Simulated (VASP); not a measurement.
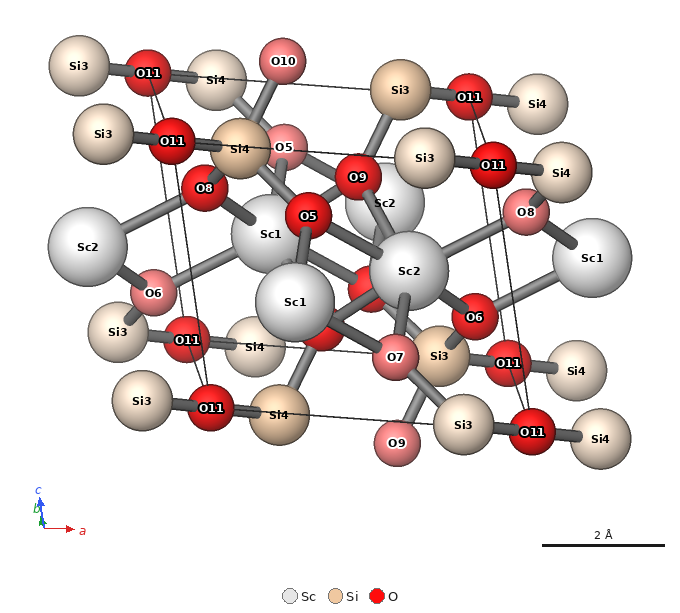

Fig. 1: The input geometry (ball-and-stick view of the cell of the calculation, seen at an oblique angle; neighbours outside the cell are drawn fainter; atoms are numbered from 1 in the order of the input). An atom can appear more than once, as a periodic image. Near neighbours in the periodic cell (some may lie outside the picture): Sc has 6 O at 2.14 to 2.21 Å; Si has 4 O at 1.55 to 1.65 Å; O has 2 Sc at 2.14 to 2.21 Å and 1 Si at 1.62 to 1.65 Å; O has 2 Si at 1.55 Å.

Dielectric calculation, with input and output: Sc2Si2O7 (part 1 of 2)

- system: Sc2Si2O7 (11 atoms in the cell)
- method: Kohn-Sham DFT of a periodic cell, LDA, VASP PAW LDA potentials, recommended, no spin polarisation (VASP 6.6.1)

The structure derives from an entry of the Crystallography Open Database. It belongs to a series of runs on one base structure; here: grid = ENCUT=250 k=5x5x6 EDIFF=1e-08 PREC=Accurate LREAL=False SIGMA=0.01.

## INCAR
```
ALGO     = Normal         # electronic algorithm
EDIFF    = 1E-8           # SCF threshold, eV
ENCUT    = 250            # plane-wave cutoff, eV
ISIF     = 2              # what is computed and relaxed
ISMEAR   = 0              # smearing method
LASPH    = True           # aspherical terms in the spheres
LCHARG   = False          # write CHGCAR
LEPSILON = True           # dielectric tensor by DFPT
LREAL    = False          # projectors in reciprocal space
LWAVE    = False          # write WAVECAR
NELM     = 100            # most SCF steps
PREC     = Accurate       # precision mode
SIGMA    = 0.01           # smearing width, eV
```

## KPOINTS
```
k-points
0
Gamma
  5 5 6
```

## POSCAR
```
Sc2Si2O7
1.0
    3.2800000000     -4.2900000000      0.0000000000
    3.2800000000      4.2900000000      0.0000000000
   -1.0767443201      0.0000000000      4.6160829357
Sc Si O
2 2 7
Direct
    0.3000000000      0.7000000000      0.5000000000
    0.7000000000      0.3000000000      0.5000000000
    0.7780000000      0.7780000000      0.0640000000
    0.2220000000      0.2220000000      0.9360000000
    0.4000000000      0.1000000000      0.7310000000
    0.9000000000      0.6000000000      0.2690000000
    0.6000000000      0.9000000000      0.2690000000
    0.1000000000      0.4000000000      0.7310000000
    0.5970000000      0.5970000000      0.7670000000
    0.4030000000      0.4030000000      0.2330000000
    0.0000000000      0.0000000000      0.0000000000
```

Hardware: 1 thread of Intel Xeon (Sapphire Rapids), 64 GiB of memory available, shared host.

Launched with:
```bash
cat potpaw_LDA.64/Sc_sv/POTCAR potpaw_LDA.64/Si/POTCAR potpaw_LDA.64/O/POTCAR > POTCAR
mpirun -np 1 vasp_std > vasp.out
```

## OSZICAR
```
N       E                     dE             d eps       ncg     rms          rms(c)
DAV:   1     0.756162725828E+03    0.75616E+03   -0.23531E+04  4456   0.987E+02
DAV:   2     0.155015404683E+02   -0.74066E+03   -0.72990E+03  4920   0.448E+02
DAV:   3    -0.110321102672E+03   -0.12582E+03   -0.11962E+03  6649   0.162E+02
DAV:   4    -0.115865529964E+03   -0.55444E+01   -0.55314E+01  6432   0.405E+01
DAV:   5    -0.115972107950E+03   -0.10658E+00   -0.10644E+00  6696   0.585E+00    0.266E+01
DAV:   6    -0.103774825243E+03    0.12197E+02   -0.39903E+01  6248   0.496E+01    0.132E+01
DAV:   7    -0.103110895390E+03    0.66393E+00   -0.44124E+00  6720   0.146E+01    0.639E+00
DAV:   8    -0.102908693210E+03    0.20220E+00   -0.16772E+00  5781   0.686E+00    0.188E+00
DAV:   9    -0.102829594173E+03    0.79099E-01   -0.76484E-01  6000   0.558E+00    0.708E-01
DAV:  10    -0.102822567401E+03    0.70268E-02   -0.55650E-02  6184   0.201E+00    0.269E-01
[... 132 further cycles ...]
RMM:  10    -0.918386256561E+00    0.12564E-03    0.26916E-06  7973   0.128E-02    0.216E-03
RMM:  11    -0.918447739739E+00   -0.61483E-04   -0.19309E-05  7685   0.705E-03    0.497E-04
RMM:  12    -0.918445606844E+00    0.21329E-05   -0.41851E-06  8160   0.529E-03    0.405E-04
RMM:  13    -0.918452596573E+00   -0.69897E-05   -0.11938E-05  8033   0.556E-03    0.103E-04
RMM:  14    -0.918451975803E+00    0.62077E-06   -0.72647E-06  8190   0.555E-03    0.125E-04
RMM:  15    -0.918452965235E+00   -0.98943E-06   -0.11161E-05  8364   0.573E-03    0.593E-05
RMM:  16    -0.918452749526E+00    0.21571E-06   -0.88853E-06  8187   0.578E-03    0.224E-05
RMM:  17    -0.918453227870E+00   -0.47834E-06   -0.12155E-05  8202   0.585E-03    0.264E-05
RMM:  18    -0.918452910073E+00    0.31780E-06   -0.87574E-06  8313   0.589E-03    0.156E-05
RMM:  19    -0.918452998250E+00   -0.88177E-07   -0.10152E-05  8412   0.592E-03    0.934E-06
```

## Parts of OUTCAR
```
EDIFF = 1E-8
   ENCUT = 250
   ISIF = 2
   ISMEAR = 0
   LASPH = True
   LEPSILON = True
   LREAL = False
   NELM = 100
   PREC = Accurate

 Found     48 irreducible k-points:

 Following reciprocal coordinates:
            Coordinates               Weight
  0.000000  0.000000  0.000000      1.000000
  0.200000  0.000000  0.000000      4.000000
  0.400000  0.000000  0.000000      4.000000
  0.200000  0.200000  0.000000      2.000000
  0.400000  0.200000 -0.000000      4.000000
 -0.400000  0.200000  0.000000      4.000000
   k-points           NKPTS =     48   k-points in BZ     NKDIM =     48   number of bands    NBANDS=     43
   number of dos      NEDOS =    301   number of ions     NIONS =     11
   total plane-waves  NPLWV =  18816
   dimension x,y,z NGX =    28 NGY =   28 NGZ =   24
   dimension x,y,z NGXF=    56 NGYF=   56 NGZF=   48
   ions per type =               2   2   7
   NGX,Y,Z   is equivalent  to a cutoff of   8.62,  8.62,  8.42 a.u.
   NGXF,Y,Z  is equivalent  to a cutoff of  17.24, 17.24, 16.84 a.u.
 SYSTEM =  unknown system
   PREC   = accura    normal or accurate (medium, high low for compatibility)
   ISTART =      0    job   : 0-new  1-cont  2-samecut
   ICHARG =      2    charge: 1-file 2-atom 10-const
   ISPIN  =      1    spin polarized calculation?
   LNONCOLLINEAR =      F non collinear calculations
   LSORBIT =      F    spin-orbit coupling
   LASPH  =      T    aspherical Exc in radial PAW
   ENCUT  =  250.0 eV  18.37 Ry    4.29 a.u.   6.96  6.96  6.11*2*pi/ulx,y,z
   NELM   =    100;   NELMIN=  2; NELMDL= -5     # of ELM steps
   EDIFF  = 0.1E-07   stopping-criterion for ELM
   LREAL  =      F    real-space projection
   EDIFFG = 0.1E-06   stopping-criterion for IOM
   NSW    =      0    number of steps for IOM
   IBRION =     -1    ionic relax: 0-MD 1-quasi-New 2-CG
   NFREE  =      0    steps in history (QN), initial steepest desc. (CG)
   ISIF   =      2    stress and relaxation
   ISYM   =      2    0-nonsym 1-usesym 2-fastsym
   POTIM  = 0.5000    time-step for ionic-motion
   TEBEG  =    0.0;   TEEND  =   0.0 temperature during run
   PSTRESS=    0.0 pullay stress
   NELECT =      72.0000    total number of electrons
   NUPDOWN=      -1.0000    fix difference up-down
   EMIN   =  10.00;   EMAX   =-10.00  energy-range for DOS
   EFERMI =   0.00;   METHOD = LEGACY
   ISMEAR =     0;   SIGMA  =   0.01  broadening in eV -4-tet -1-fermi 0-gaus
   EFERMI_NEDOS =   21; number of points for ismear=-14 and -15
   IALGO  =     38    algorithm
   IMIX   =      4    mixing-type and parameters
     AMIX     =   0.40;   BMIX     =  1.00
     AMIX_MAG =   1.60;   BMIX_MAG =  1.00
  volume/ion in A,a.u.               =      11.81        79.70
  Fermi-wavevector in a.u.,A,eV,Ry     =   1.344748  2.541204 24.604040  1.808346
  Thomas-Fermi vector in A             =   2.472716
   LORBIT       =      0    0 simple, 1 ext, 2 COOP (PROOUT), +10 PAW based schemes
   GGA     = CA    functional components
   LHFCALC =     F    Hartree Fock is set to
   AEXX    =    0.0000 exact exchange contribution
   IVDW    =     0    specifies the selected vdW correction
   LEPSILON=     T    determine dielectric tensor
   LRPA    =     F    only Hartree local field effects (RPA)
 non-spin polarized calculation
 Gauss-broadening in eV      SIGMA  =   0.01
  energy-cutoff  :      250.00
  volume of cell :      129.91
 maximum number of plane-waves:      1183
   NGX = 13   NGY = 13   NGZ = 13

--------------------------------------- Ionic step        1  -------------------------------------------

 number of electron      72.0000129 magnetization

 E-fermi :   2.5033     XC(G=0): -10.8496     alpha+bet :-11.6878

 val. band max:        2.3819587259   @ k =   0.0000   0.0000   0.5000
 cond. band min:       6.4103374241   @ k =  -0.4000   0.4000   0.0000
 fundamental gap:      4.0283786982
 Fermi energy:         2.5033208851

 k-point     1 :       0.0000    0.0000    0.0000
  band No.  band energies     occupation
      1     -44.9089      2.00000
      2     -44.8842      2.00000
      3     -24.0024      2.00000
      4     -23.9736      2.00000
      5     -23.9605      2.00000
      6     -23.8748      2.00000
      7     -23.8482      2.00000
      8     -23.7701      2.00000
      9     -17.5469      2.00000
     10     -15.5989      2.00000
     11     -15.2009      2.00000
     12     -14.3802      2.00000
     13     -14.2998      2.00000
     14     -14.2469      2.00000
     15     -14.2076      2.00000
     16      -6.2438      2.00000
     17      -3.6892      2.00000
     18      -2.5480      2.00000
     19      -2.3683      2.00000
     20      -2.2954      2.00000
     21      -1.8747      2.00000
     22      -1.5068      2.00000
     23      -1.4107      2.00000
     24      -1.1801      2.00000
     25      -0.1525      2.00000
     26      -0.1421      2.00000
     27      -0.0642      2.00000
     28       0.2522      2.00000
     29       0.3207      2.00000
     30       0.6092      2.00000
     31       1.2513      2.00000
     32       1.4414      2.00000
     33       1.5150      2.00000
     34       1.7468      2.00000
     35       2.0513      2.00000
     36       2.2636      2.00000
     37       6.5502      0.00000
     38       6.7098      0.00000
     39       7.1084      0.00000
     40       7.1889      0.00000
     41       7.2333      0.00000
     42       7.4792      0.00000
     43       7.6616      0.00000

 k-point     2 :       0.2000    0.0000    0.0000
  band No.  band energies     occupation
      1     -44.9066      2.00000
      2     -44.8865      2.00000
      3     -23.9899      2.00000
      4     -23.9772      2.00000
      5     -23.9519      2.00000
      6     -23.8819      2.00000
      7     -23.8422      2.00000
      8     -23.7899      2.00000
      9     -17.5177      2.00000
     10     -15.7014      2.00000
     11     -15.0664      2.00000
     12     -14.4256      2.00000
     13     -14.3191      2.00000
     14     -14.2595      2.00000
     15     -14.2004      2.00000
     16      -6.2863      2.00000
     17      -3.5593      2.00000
     18      -2.5873      2.00000
     19      -2.3416      2.00000
     20      -2.2881      2.00000
     21      -1.8199      2.00000
     22      -1.5631      2.00000
     23      -1.2559      2.00000
     24      -0.9673      2.00000
     25      -0.3453      2.00000
     26      -0.1468      2.00000
     27      -0.0668      2.00000
     28       0.1385      2.00000
     29       0.3007      2.00000
     30       0.6939      2.00000
     31       1.0610      2.00000
     32       1.4147      2.00000
     33       1.4736      2.00000
     34       1.7776      2.00000
     35       1.8820      2.00000
     36       2.2361      2.00000
     37       6.6195      0.00000
     38       6.8215      0.00000
     39       7.0227      0.00000
     40       7.1520      0.00000
     41       7.2929      0.00000
     42       7.4179      0.00000
     43       7.9750      0.00000

 k-point     3 :       0.4000    0.0000    0.0000
  band No.  band energies     occupation
      1     -44.9017      2.00000
      2     -44.8910      2.00000
      3     -23.9974      2.00000
      4     -23.9428      2.00000
      5     -23.9300      2.00000
      6     -23.8939      2.00000
      7     -23.8568      2.00000
      8     -23.8173      2.00000
      9     -17.4632      2.00000
     10     -15.8052      2.00000
     11     -14.9118      2.00000
     12     -14.4844      2.00000
     13     -14.3523      2.00000
     14     -14.2620      2.00000
     15     -14.2091      2.00000
     16      -6.3541      2.00000
     17      -3.2049      2.00000
     18      -2.7615      2.00000
     19      -2.4589      2.00000
     20      -2.2426      2.00000
     21      -1.6872      2.00000
     22      -1.3168      2.00000
     23      -0.9257      2.00000
     24      -0.7190      2.00000
     25      -0.6281      2.00000
     26      -0.3979      2.00000
     27      -0.2611      2.00000
     28       0.0069      2.00000
     29       0.4883      2.00000
     30       0.6141      2.00000
     31       1.0737      2.00000
     32       1.3465      2.00000
     33       1.4238      2.00000
     34       1.6492      2.00000
     35       1.8948      2.00000
     36       2.1412      2.00000
     37       6.6353      0.00000
     38       6.7516      0.00000
     39       6.9622      0.00000
     40       7.2203      0.00000
     41       7.4085      0.00000
     42       7.4544      0.00000
     43       8.4441      0.00000

 k-point     4 :       0.2000    0.2000    0.0000
  band No.  band energies     occupation
      1     -44.9028      2.00000
      2     -44.8901      2.00000
      3     -23.9957      2.00000
      4     -23.9402      2.00000
      5     -23.9367      2.00000
      6     -23.8894      2.00000
      7     -23.8485      2.00000
      8     -23.8263      2.00000
      9     -17.4757      2.00000
     10     -15.8224      2.00000
     11     -14.9066      2.00000
     12     -14.4269      2.00000
     13     -14.3648      2.00000
     14     -14.3272      2.00000
     15     -14.1609      2.00000
     16      -6.3612      2.00000
     17      -3.3544      2.00000
     18      -2.6628      2.00000
     19      -2.3886      2.00000
     20      -2.2588      2.00000
     21      -1.6619      2.00000
     22      -1.3844      2.00000
     23      -1.1507      2.00000
     24      -0.7897      2.00000
     25      -0.6177      2.00000
     26      -0.3302      2.00000
     27      -0.1478      2.00000
     28       0.1431      2.00000
     29       0.4477      2.00000
     30       0.7074      2.00000
     31       0.7982      2.00000
     32       1.1825      2.00000
     33       1.6266      2.00000
     34       1.7614      2.00000
     35       1.9324      2.00000
     36       2.1612      2.00000
     37       6.7344      0.00000
     38       6.8879      0.00000
     39       7.0378      0.00000
     40       7.0397      0.00000
     41       7.3307      0.00000
     42       7.3788      0.00000
     43       8.3696      0.00000
```

Time and hardware: the VASP run behind this (11 atoms in its input) took 10 min of wall time on one MPI rank of Intel Xeon Platinum 8488C (Sapphire Rapids). The machine was shared with other jobs, which can slow a run.
